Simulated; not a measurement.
# AlN: a two-dimensional strain map

This session takes AlN and sets out to map the energy over biaxial and axial strain.

Program: an electronic-structure code. Level of theory: DFT r2SCAN, scalar-relativistic, plane waves, PAW. These are calculated values, not measurements.

## Step 1: Starting point

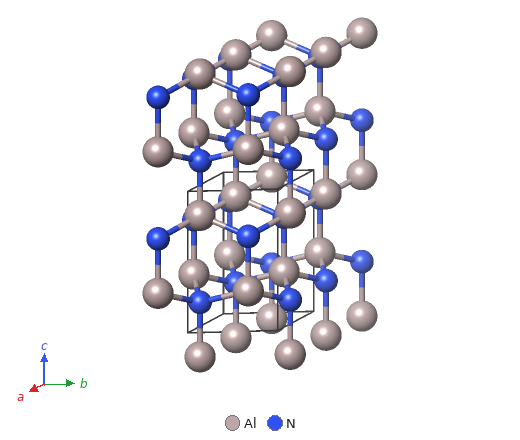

Start, viewed slightly off an axis; aluminium light grey, nitrogen blue. 3×2×2 cells are drawn. Atoms on the faces are drawn again on the opposite ones.

Structure file:

```
CELL_PARAMETERS angstrom
3.11100 0.00000 0.00000
-1.55550 2.69421 0.00000
0.00000 0.00000 4.97800
ATOMIC_POSITIONS crystal
Al 0.33333 0.66667 0.00000
Al 0.66667 0.33333 0.50000
N 0.33333 0.66667 0.38500
N 0.66667 0.33333 0.88500
```

No relaxation comes first: the listed cell is the starting point.

## Step 2: The reference cell

The reference gives a free energy of -1856.9670 eV, pressure -0.60 GPa, largest force 0.194 eV/Å and gap on the mesh 4.80 eV. It was computed beforehand with the settings of the runs below.

## Step 3: The scan: a two-dimensional strain map

The cell is strained by p along both x and y and by q along z, with fractional coordinates fixed.

## Step 4: At p = -0.030, q = -0.030

The input, input.yaml:

```yaml
crystal:
  lattice:
    - [3.017672087, 0.0, 0.0]
    - [-1.5088360435, 2.6133806877, 0.0]
    - [0.0, 0.0, 4.82866]
  atoms:
    - { symbol: Al, position: [0.3333333333, 0.6666666667, 0.0] }
    - { symbol: Al, position: [0.6666666667, 0.3333333333, 0.5] }
    - { symbol: "N", position: [0.3333333333, 0.6666666667, 0.385] }
    - { symbol: "N", position: [0.6666666667, 0.3333333333, 0.885] }
basis:
  ecutwfc: 500
kpoints:
  mp_grid: { grid: [12, 12, 6] }
hamiltonian:
  xc: r2scan
scf:
  occupations: { method: gaussian, width: 0.05 }
output:
  forces: true
  stress: true
  eigenvalues: true
```

Run with:

```
dft run input.yaml --threads 1 --pin off --max-ram 2560MiB --backend cpu --events-out ev --progress --plain --runs-dir out
```

What it wrote, shortened:

```text
Warning: RAYON_NUM_THREADS=1 ignored (pool sized by the plan → 1); use --threads N
[...]
Pseudopotentials: kind: paw
Pseudopotential: Al, paw, valence charge 3, recommended cutoff 500 eV (meta_gga), Al.paw
Pseudopotential: N, paw, valence charge 5, recommended cutoff 500 eV (meta_gga), N.paw
Functional definition: r2SCAN
[...]
Crystal: 4 atoms, lattice volume = 38.080 Å³
Basis set: ecut = 500 eV, 977 PW (Γ), exchange–correlation on 96×96×144 points (64 copies of the dense FFT grid, shifted against one another)
Bands: 12, of which v1, the nominal top of the filled ones, is band 8 counted from 1 (7 counted from 0)
Symmetry: 12 space group operations
Space group: P63mc (ITA 186), of the structure as read, at distance tolerance 3.4e-5 Å
[...]
SCF converged after 6 iterations
Free energy (F): -1856.740810 eV
[...]
E sigma→0 (E₀):  -1856.740810 eV
Fermi energy:    10.796308 eV
[...]
--- Forces (eV/Å), atoms counted from 1 ---
  atom   1  Al    -0.00000000     0.00000000     0.19619405
  atom   2  Al    -0.00000000    -0.00000000     0.19619405
  atom   3  N     -0.00000000    -0.00000000    -0.19602518
  atom   4  N     -0.00000000     0.00000000    -0.19602518
[...]
--- Stress (GPa, compression-positive) ---
       23.572337       0.000000       0.000000
        0.000000      23.572337       0.000000
        0.000000       0.000000      19.173189
  P = ⅓ Tr σ = 22.1060 GPa (221.060 kbar)
--- Band table (eV; the first three rows and the last of 76) ---
  k-point 0: bands = ["-8.6333", "-6.2286", "1.4340", "6.9439", "6.9439", "7.6304", "7.6304", "7.9656", "13.6270", "16.2647", "20.3416", "20.6063"]
[...]
```

Run time: 5 s. Hardware: 1 thread of AMD EPYC 7R43 (Zen 3), shared host; peak memory 0.48 GiB.

## Step 5: p = -0.030, q = 0.000

input.yaml, as its differences from that of step 4:

```diff
@@ -4,3 +4,3 @@
     - [-1.5088360435, 2.6133806877, 0.0]
-    - [0.0, 0.0, 4.82866]
+    - [0.0, 0.0, 4.978]
   atoms:
```

Run with:

```
dft run input.yaml --threads 1 --pin off --max-ram 2560MiB --backend cpu --events-out ev --progress --plain --runs-dir out
```

What it wrote, shortened:

```text
[...]
SCF converged after 7 iterations
Free energy (F): -1856.819302 eV
[...]
E sigma→0 (E₀):  -1856.819302 eV
Fermi energy:    10.217865 eV
[...]
--- Forces (eV/Å), atoms counted from 1 ---
  atom   1  Al    -0.00000000     0.00000000     0.59723919
  atom   2  Al    -0.00000000    -0.00000000     0.59723919
  atom   3  N      0.00000000    -0.00000000    -0.59703362
  atom   4  N     -0.00000000     0.00000000    -0.59703362
[...]
--- Stress (GPa, compression-positive) ---
       20.434017       0.000000       0.000000
        0.000000      20.434017       0.000000
        0.000000       0.000000       2.794804
  P = ⅓ Tr σ = 14.5543 GPa (145.543 kbar)
--- Band table (eV; the first three rows and the last of 76) ---
  k-point 0: bands = ["-8.7833", "-6.6212", "1.1560", "6.7380", "6.7380", "7.3314", "7.3314", "7.4975", "12.9382", "15.9471", "19.5705", "20.3436"]
[...]
```

Run time: 5.3 s. Hardware: 1 thread of AMD EPYC 7R43 (Zen 3), shared host; peak memory 0.5 GiB.

## Step 6: p = -0.030, q = 0.030

input.yaml, as its differences from that of step 5:

```diff
@@ -4,3 +4,3 @@
     - [-1.5088360435, 2.6133806877, 0.0]
-    - [0.0, 0.0, 4.978]
+    - [0.0, 0.0, 5.12734]
   atoms:
```

Run with:

```
dft run input.yaml --threads 1 --pin off --max-ram 2560MiB --backend cpu --events-out ev --progress --plain --runs-dir out
```

What it wrote, shortened:

```text
[...]
SCF converged after 7 iterations
Free energy (F): -1856.790039 eV
[...]
E sigma→0 (E₀):  -1856.790039 eV
Fermi energy:    9.643340 eV
[...]
--- Forces (eV/Å), atoms counted from 1 ---
  atom   1  Al     0.00000000     0.00000000     0.79071367
  atom   2  Al     0.00000000    -0.00000000     0.79071367
  atom   3  N      0.00000000    -0.00000000    -0.79054079
  atom   4  N      0.00000000     0.00000000    -0.79054079
[...]
--- Stress (GPa, compression-positive) ---
       17.731628       0.000000       0.000000
        0.000000      17.731628      -0.000000
        0.000000      -0.000000     -10.259191
  P = ⅓ Tr σ = 8.4014 GPa (84.014 kbar)
--- Band table (eV; the first three rows and the last of 76) ---
  k-point 0: bands = ["-8.9296", "-6.9885", "0.9030", "6.5386", "6.5386", "7.0493", "7.0508", "7.0508", "12.2356", "15.6451", "18.8246", "20.0937"]
[...]
```

Run time: 5.2 s. Hardware: 1 thread of AMD EPYC 7R43 (Zen 3), shared host; peak memory 0.5 GiB.

## Step 7: Point p = 0.000, q = -0.030

input.yaml, as its differences from that of step 6:

```diff
@@ -2,5 +2,5 @@
   lattice:
-    - [3.017672087, 0.0, 0.0]
-    - [-1.5088360435, 2.6133806877, 0.0]
-    - [0.0, 0.0, 5.12734]
+    - [3.1110021516, 0.0, 0.0]
+    - [-1.5555010758, 2.6942068945, 0.0]
+    - [0.0, 0.0, 4.82866]
   atoms:
@@ -22 +22,5 @@
   eigenvalues: true
+  write_density: true
+  write_potential: true
+  elf: true
+  volumetric_format: npy
```

Run with:

```
dft run input.yaml --threads 1 --pin off --max-ram 2560MiB --backend cpu --events-out ev --progress --plain --runs-dir out
```

What it wrote, shortened:

```text
[...]
SCF converged after 7 iterations
Free energy (F): -1856.923880 eV
[...]
E sigma→0 (E₀):  -1856.923880 eV
Fermi energy:    9.883375 eV
[...]
--- Forces (eV/Å), atoms counted from 1 ---
  atom   1  Al     0.00000000    -0.00000000    -0.23982843
  atom   2  Al    -0.00000000     0.00000000    -0.23982843
  atom   3  N     -0.00000000     0.00000000     0.23991255
  atom   4  N      0.00000000    -0.00000000     0.23991255
[...]
--- Stress (GPa, compression-positive) ---
        2.144675       0.000000       0.000000
        0.000000       2.144675       0.000000
        0.000000       0.000000      13.233633
  P = ⅓ Tr σ = 5.8410 GPa (58.410 kbar)
--- Band table (eV; the first three rows and the last of 76) ---
  k-point 0: bands = ["-8.9282", "-6.5844", "1.1350", "6.1759", "6.1759", "6.9429", "6.9429", "7.3888", "12.3780", "14.7143", "19.1751", "19.1751"]
[...]
```

Wall time 7 s (1 thread of AMD EPYC 7R43 (Zen 3), shared host); peak memory 0.49 GiB.

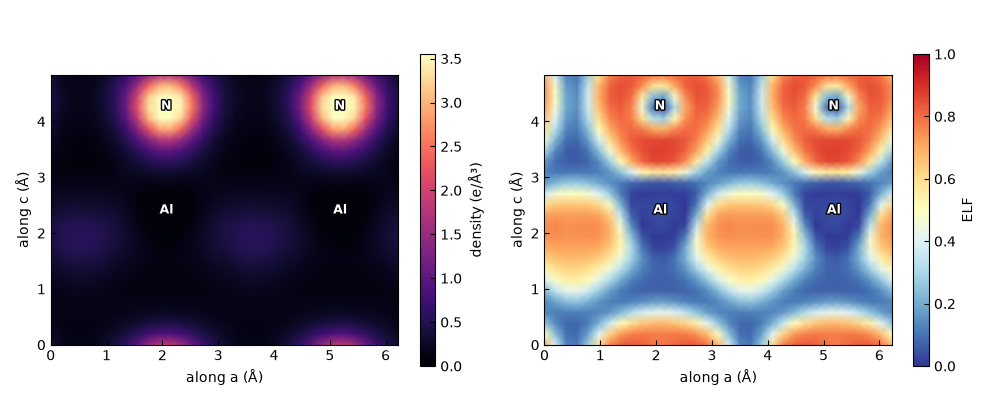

Density (left) and ELF (right) in a lattice plane of the grid's cell (edges 3.11 and 4.83 Å, at 0.333 of the third edge), which holds Al and N. Only atoms in the plane are labelled. Both are smooth fields of the valence electrons: close to the nuclei they are not physical.

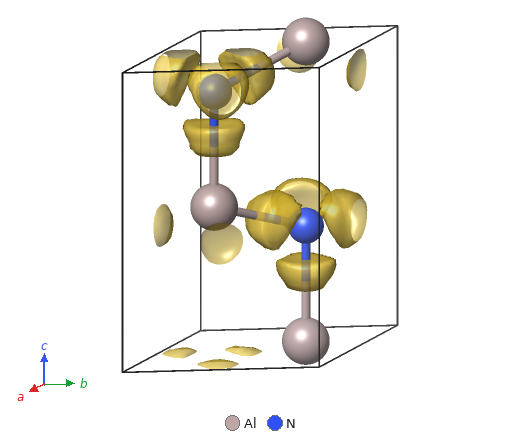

Surface of ELF = 0.83, drawn in one cell.

The highest ELF values outside the cores: 0.89 on the N–Al line, 0.8 Å from N.

## Step 8: p = 0.000, q = 0.030

input.yaml, as its differences from that of step 7:

```diff
@@ -4,3 +4,3 @@
     - [-1.5555010758, 2.6942068945, 0.0]
-    - [0.0, 0.0, 4.82866]
+    - [0.0, 0.0, 5.12734]
   atoms:
```

Run with:

```
dft run input.yaml --threads 1 --pin off --max-ram 2560MiB --backend cpu --events-out ev --progress --plain --runs-dir out
```

What it wrote, shortened:

```text
[...]
SCF converged after 6 iterations
Free energy (F): -1856.906490 eV
[...]
E sigma→0 (E₀):  -1856.906490 eV
Fermi energy:    8.843543 eV
[...]
--- Forces (eV/Å), atoms counted from 1 ---
  atom   1  Al     0.00000000    -0.00000000     0.41877695
  atom   2  Al     0.00000000     0.00000000     0.41877695
  atom   3  N     -0.00000000     0.00000000    -0.41868285
  atom   4  N      0.00000000    -0.00000000    -0.41868285
[...]
--- Stress (GPa, compression-positive) ---
       -1.945769      -0.000000       0.000000
        0.000000      -1.945769      -0.000000
        0.000000       0.000000     -13.424114
  P = ⅓ Tr σ = -5.7719 GPa (-57.719 kbar)
--- Band table (eV; the first three rows and the last of 76) ---
  k-point 0: bands = ["-9.2006", "-7.3030", "0.6219", "5.7997", "5.7997", "6.3783", "6.3783", "6.5508", "11.1363", "14.1048", "17.8166", "18.6640"]
[...]
```

Wall time 7.5 s (1 thread of AMD EPYC 7R43 (Zen 3), shared host); peak memory 0.49 GiB.

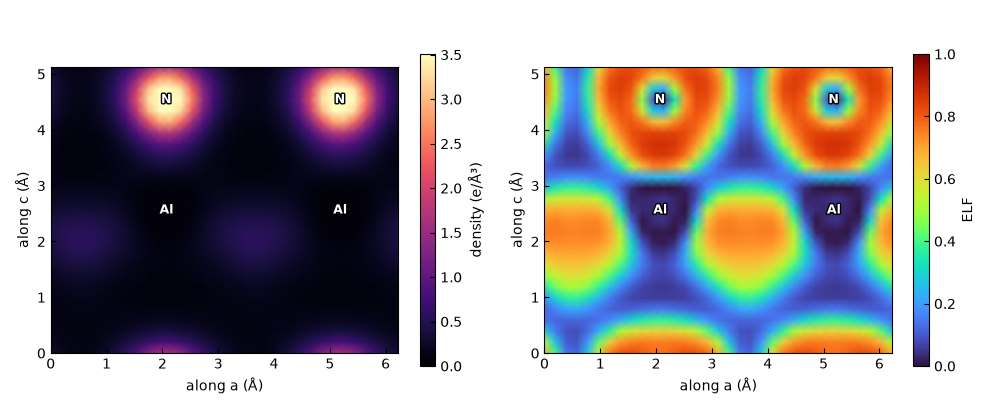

Density (left) and ELF (right) in a lattice plane of the grid's cell (edges 3.11 and 5.13 Å, at 0.333 of the third edge), which holds Al and N. Only atoms in the plane are labelled. Both are smooth fields of the valence electrons: close to the nuclei they are not physical.

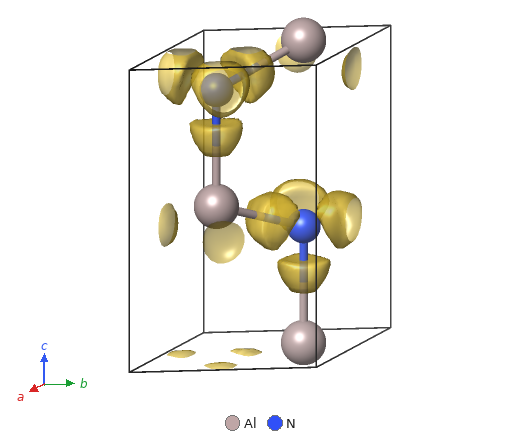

Surface of ELF = 0.83, drawn in one cell.

Maxima of ELF outside the ion cores: 0.89 on the N–Al line, 0.8 Å from N.

## Step 9: At p = 0.030, q = -0.030

input.yaml, as its differences from that of step 8:

```diff
@@ -2,5 +2,5 @@
   lattice:
-    - [3.1110021516, 0.0, 0.0]
-    - [-1.5555010758, 2.6942068945, 0.0]
-    - [0.0, 0.0, 5.12734]
+    - [3.2043322161, 0.0, 0.0]
+    - [-1.6021661081, 2.7750331013, 0.0]
+    - [0.0, 0.0, 4.82866]
   atoms:
@@ -22,5 +22 @@
   eigenvalues: true
-  write_density: true
-  write_potential: true
-  elf: true
-  volumetric_format: npy
```

Run with:

```
dft run input.yaml --threads 1 --pin off --max-ram 2560MiB --backend cpu --events-out ev --progress --plain --runs-dir out
```

What it wrote, shortened:

```text
[...]
SCF converged after 7 iterations
Free energy (F): -1856.829221 eV
[...]
E sigma→0 (E₀):  -1856.829221 eV
Fermi energy:    9.008335 eV
[...]
--- Forces (eV/Å), atoms counted from 1 ---
  atom   1  Al    -0.00000000    -0.00000000    -0.52788557
  atom   2  Al     0.00000000     0.00000000    -0.52788557
  atom   3  N     -0.00000000     0.00000000     0.52789073
  atom   4  N      0.00000000     0.00000000     0.52789073
[...]
--- Stress (GPa, compression-positive) ---
      -13.532283       0.000000      -0.000000
        0.000000     -13.532283      -0.000000
       -0.000000      -0.000000       8.228096
  P = ⅓ Tr σ = -6.2788 GPa (-62.788 kbar)
--- Band table (eV; the first three rows and the last of 76) ---
  k-point 0: bands = ["-9.2002", "-6.9228", "0.8578", "5.4780", "5.4780", "6.3231", "6.3231", "6.8230", "11.1936", "13.3015", "17.8582", "17.8582"]
[...]
```

Run time: 6.8 s. Hardware: 1 thread of AMD EPYC 7R43 (Zen 3), shared host; peak memory 0.49 GiB.

## Step 10: At p = 0.030, q = 0.000

input.yaml, as its differences from that of step 9:

```diff
@@ -4,3 +4,3 @@
     - [-1.6021661081, 2.7750331013, 0.0]
-    - [0.0, 0.0, 4.82866]
+    - [0.0, 0.0, 4.978]
   atoms:
```

Run with:

```
dft run input.yaml --threads 1 --pin off --max-ram 2560MiB --backend cpu --events-out ev --progress --plain --runs-dir out
```

What it wrote, shortened:

```text
Warning: RAYON_NUM_THREADS=1 ignored (pool sized by the plan → 1); use --threads N
[...]
Pseudopotentials: kind: paw
Pseudopotential: Al, paw, valence charge 3, recommended cutoff 500 eV (meta_gga), Al.paw
Pseudopotential: N, paw, valence charge 5, recommended cutoff 500 eV (meta_gga), N.paw
Functional definition: r2SCAN
[...]
Crystal: 4 atoms, lattice volume = 44.265 Å³
[...]
  atom   3  N     -0.00000000     0.00000000     0.06381645
  atom   4  N      0.00000000    -0.00000000     0.06381645
[...]
--- Stress (GPa, compression-positive) ---
      -15.108745      -0.000000      -0.000000
        0.000000     -15.108745      -0.000000
       -0.000000      -0.000000      -5.229184
  P = ⅓ Tr σ = -11.8156 GPa (-118.156 kbar)
--- Band table (eV; the first three rows and the last of 76) ---
  k-point 0: bands = ["-9.3266", "-7.2724", "0.5976", "5.3017", "5.3017", "6.0401", "6.0401", "6.4364", "10.6273", "12.9910", "17.5612", "17.5963"]
[...]
```

Run time: 6.2 s. Hardware: 1 thread of AMD EPYC 7R43 (Zen 3), shared host; peak memory 0.5 GiB.

[end of part 1 of 3]
